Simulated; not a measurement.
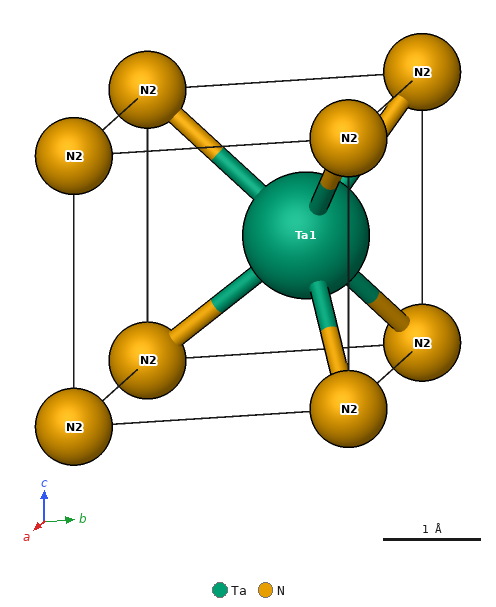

Figure 1. The input geometry (ball-and-stick view of the cell of the calculation, seen slightly off an axis; atoms are numbered from 1 in the order of the input). An atom can appear more than once, as a periodic image. Near neighbours in the periodic cell (some may lie outside the picture): Ta has 6 N at 2.23 Å and 8 Ta at 2.88 to 2.94 Å; N has 6 Ta at 2.23 Å.

## Single-point calculation of TaN

- system: TaN (P-6m2, 2 atoms in the cell)
- method: DFT LDA, scalar-relativistic, plane waves, PAW, PAW set soft_1, no spin polarisation

The structure derives from an entry of the Crystallography Open Database. Figures and captions count atoms from 1; the log counts them from 0 in places.

## Input file
```yaml
crystal:
  lattice:
    - [2.9379988584, 0.0, 0.0]
    - [-1.4689994292, 2.5443816477, 0.0]
    - [0.0, 0.0, 2.883]
  atoms:
    - { symbol: Ta, position: [0.3333333333, 0.6666666667, 0.5] }
    - { symbol: "N", position: [0.0, 0.0, 0.0] }
basis:
  ecutwfc: 520.0
kpoints:
  mp_grid: { grid: [9, 9, 6] }
hamiltonian:
  xc: lda
  pseudopotentials: { kind: paw, paw: { folder: soft_1 } }
scf:
  occupations: { method: gaussian, width: 0.1 }
output:
  forces: true
  stress: true
  eigenvalues: true
```

Run as:
```bash
dft run input.yaml --threads 2 --pin off --max-ram 4096MiB --backend cpu --events-out ev --progress --plain --runs-dir out
```

## Log
```
Warning: [file] the record states the generating functional pbe (its physics header spells it `PBE`), which answers neither for hamiltonian.xc's functional nor for the lda family's — results may be inconsistent (PPs are generated against a specific XC)
Warning: [file] the record states the generating functional pbe (its physics header spells it `PBE`), which answers neither for hamiltonian.xc's functional nor for the lda family's — results may be inconsistent (PPs are generated against a specific XC)
Engine: dft, aarch64-unknown-linux-gnu
Pseudopotentials: kind: paw
Pseudopotential: Ta, paw, valence charge 13, recommended cutoff 420 eV (normal), [file]
Pseudopotential: N, paw, valence charge 5, recommended cutoff 420 eV (normal), [file]
Functional definition: SPW92
  exchange = slater_x
  correlation = pw_c
Crystal: 2 atoms, lattice volume = 21.552 Å³
Basis set: ecut = 520 eV, 599 PW (Γ)
Bands: 13, of which v1, the nominal top of the filled ones, is band 9 counted from 1 (8 counted from 0)
Symmetry: 12 space group operations
Space group: P-6m2 (ITA 187), of the structure as read, at distance tolerance 2.8e-5 Å
k-points: 48 of 486 (time reversal used)
Non-local potential: Ta, projectors of the file, l = 0: 3, l = 1: 2, l = 2: 2, l = 3: 1
Non-local potential: N, projectors of the file, l = 0: 2, l = 1: 2, l = 2: 1
PAW form: soft (Blöchl's): semilocal exchange-correlation on the pseudo side does not see the compensation charge
PAW frozen core: Ta, regenerated for the run's functional, and the local potential with it (the file was generated under x = pbe(κ = 0.804, μ = 0.2195149727645171), c = pbe(β = 0.06672455060314922))
PAW frozen core: N, regenerated for the run's functional, and the local potential with it (the file was generated under x = pbe(κ = 0.804, μ = 0.2195149727645171), c = pbe(β = 0.06672455060314922))
PAW one-centre angular grid: Ta, 590 points (default); XC on 64 Gauss nodes
PAW one-centre angular grid: N, 110 points (default); XC on 64 Gauss nodes
Initial density: superposition of atomic densities (chi_scale 0.1, normalization cell, long waves kept (reshape's long-wave potential 0.00 eV rms))
Initial wavefunctions: pseudopotential atomic-orbital guess
Functional: x = slater, c = lda
SCF iter   1: F=—  HF=-10060.054332 eV  |F-HF|=—  |Δ(HF+E_count)|=         —  Δρ=4.69e-2  dr2=2.72e-1  ethr=3.10e-3  ⟨swp⟩=5.1  Hψ=2994  notcnv=0
preconditioner: auto → none  [insulator: Δε(μ)=0.130 eV  Ē_g=11.077 eV  σ=0.100 eV  W_gap=0.63  n_scr=8 (ndim 8)  ℏωp=25.3 eV  f_vac=0.000  D(μ)=0.13/eV (n_scr^D=0)  ε∞_Penn≈6.2]
SCF iter   2: F=—  HF=-10060.015779 eV  |F-HF|=—  |Δ(HF+E_count)|=   3.86e-2  Δρ=2.27e-2  dr2=5.35e-2  ethr=1.51e-3  ⟨swp⟩=2.0  Hψ=1157  notcnv=0
SCF iter   3: F=—  HF=-10060.012945 eV  |F-HF|=—  |Δ(HF+E_count)|=   2.83e-3  Δρ=1.92e-3  dr2=4.61e-4  ethr=2.97e-4  ⟨swp⟩=1.0  Hψ=625  notcnv=0
SCF iter   4: F=—  HF=-10060.012908 eV  |F-HF|=—  |Δ(HF+E_count)|=   3.69e-5  Δρ=2.02e-4  dr2=5.83e-6  ethr=2.56e-6  ⟨swp⟩=2.1  Hψ=812  notcnv=0
SCF iter   5: F=—  HF=-10060.012905 eV  |F-HF|=—  |Δ(HF+E_count)|=   2.72e-6  Δρ=5.47e-5  dr2=4.01e-7  ethr=3.24e-8  ⟨swp⟩=2.1  Hψ=869  notcnv=0
SCF iter   6: F=-10060.012905 eV  HF=-10060.012905 eV  |F-HF|=1.04e-9  |Δ(HF+E_count)|=   9.90e-8  Δρ=1.14e-5  dr2=7.94e-9  ethr=5.56e-10  ⟨swp⟩=5.8  Hψ=2970  notcnv=0
SCF 1 converged in 6 iterations: F = -10060.012905 eV  dr2 = 7.94e-9
  greatest PAW one-centre occupation: 0.999 electrons in one spin orbital (limit 2), on the Ta atom at site 0 (counted from 0), in its partial waves of l = 0
SCF converged after 6 iterations
Free energy (F): -10060.012905 eV
Harris-Foulkes:  -10060.012905 eV  (|F-HF|=1.04e-9)
Internal energy: -10060.012186 eV  (E = F + TS)
E sigma→0 (E₀):  -10060.012546 eV
Entropy (-TS):   -0.000719 eV (-0.360 meV/atom)
Fermi energy:    19.925738 eV
--- Per-component energies (eV) ---
  E_band       = -59.651683
  E_kinetic    = 522.874245
  E_local      = -595.352355  (includes V_loc(G=0)·N_el)
  E_nonlocal   = 30.245367
  E_hartree    = 210.796528
  E_xc         = -378.411051
  E_vxc        = -310.375371  (∫ρ·V_xc dr)
  E_paw        = -8176.480397  (= ΣΔE_a)
  E_vpaw       = -128.636892  (= ΣTr[D̂ρ^β])
  E_aug_tail   = 0.000010  (compensation charges beyond the density's cutoff)
  E_ewald      = -1674.023574
  E_core_change = 0.339041  (= ΣΔE_core)
  E_smearing   = -0.000719  (= −TS)
  E_closure    = -0.000000  (closes the sum)
  Σ components = -10060.012905   (vs F -10060.012905, Δ=0.00e0)
--- Forces (eV/Å), atoms counted from 1 ---
  atom   1  Ta     0.00000000     0.00000000     0.00000000
  atom   2  N      0.00000000     0.00000000     0.00000000
  max |Σ_I F_I| component: 2.22e-16 eV/Å
--- Stress (GPa, compression-positive) ---
      -10.865479       0.000000       0.000000
        0.000000     -10.865479       0.000000
        0.000000       0.000000     -13.039590
  P = ⅓ Tr σ = -11.5902 GPa (-115.902 kbar)
--- Band table (eV; the first three rows and the last of 48) ---
  k-point 0: bands = ["-48.6422", "-14.9701", "-14.7044", "-14.7044", "2.1986", "15.1984", "15.1984", "15.5573", "16.8475", "22.0520", "23.3154", "23.3154", "23.6898"]
  k-point 1: bands = ["-48.6295", "-15.2177", "-14.6840", "-14.6840", "2.7578", "13.9925", "15.4125", "15.4125", "18.1930", "21.3754", "21.3754", "22.9383", "24.6132"]
  k-point 2: bands = ["-48.6039", "-15.6837", "-14.6429", "-14.6429", "4.0518", "11.6542", "15.8340", "15.8340", "19.9483", "19.9483", "20.7257", "23.7865", "23.7865"]
  k-point 47: bands = ["-48.5072", "-15.6051", "-15.3257", "-15.2552", "4.2794", "11.5300", "13.2302", "15.8999", "19.4238", "24.2154", "24.7873", "26.4389", "27.2607"]
```

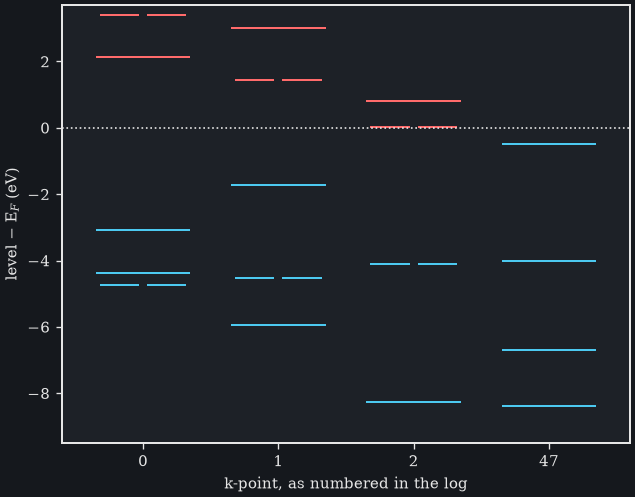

Figure 2. Kohn–Sham levels near the Fermi level (dotted) at the few k-points that the log prints; levels within 0.02 eV of each other stand side by side. The system is metallic on the full mesh.

## Summary

```json
{"quantity": "outcome", "value": "converged"}
{"quantity": "space group (tolerance 0.01 Å)", "value": "P-6m2 (187)"}
{"quantity": "electrons treated", "value": "18"}
{"quantity": "free energy", "value": "−10060.0129 eV"}
{"quantity": "Fermi energy", "value": "19.926 eV"}
{"quantity": "gap on the k-point mesh", "value": "none (metallic)"}
{"quantity": "pressure", "value": "−11.59 GPa"}
{"quantity": "largest force (length of the vector)", "value": "under 0.001 eV/Å"}
{"quantity": "hardware", "value": "2 threads of Arm Neoverse N1, 98 GiB of memory available, shared host"}
{"quantity": "wall time", "value": "1.8 s (CPU time 3 s)"}
{"quantity": "peak memory", "value": "0.28 GiB"}
```

The program warns: the PAW datasets were made with another functional. Spin–orbit coupling is left out, which matters for Ta. The cell is under a tension of 11.6 GPa at this level, so it is not at its equilibrium volume.
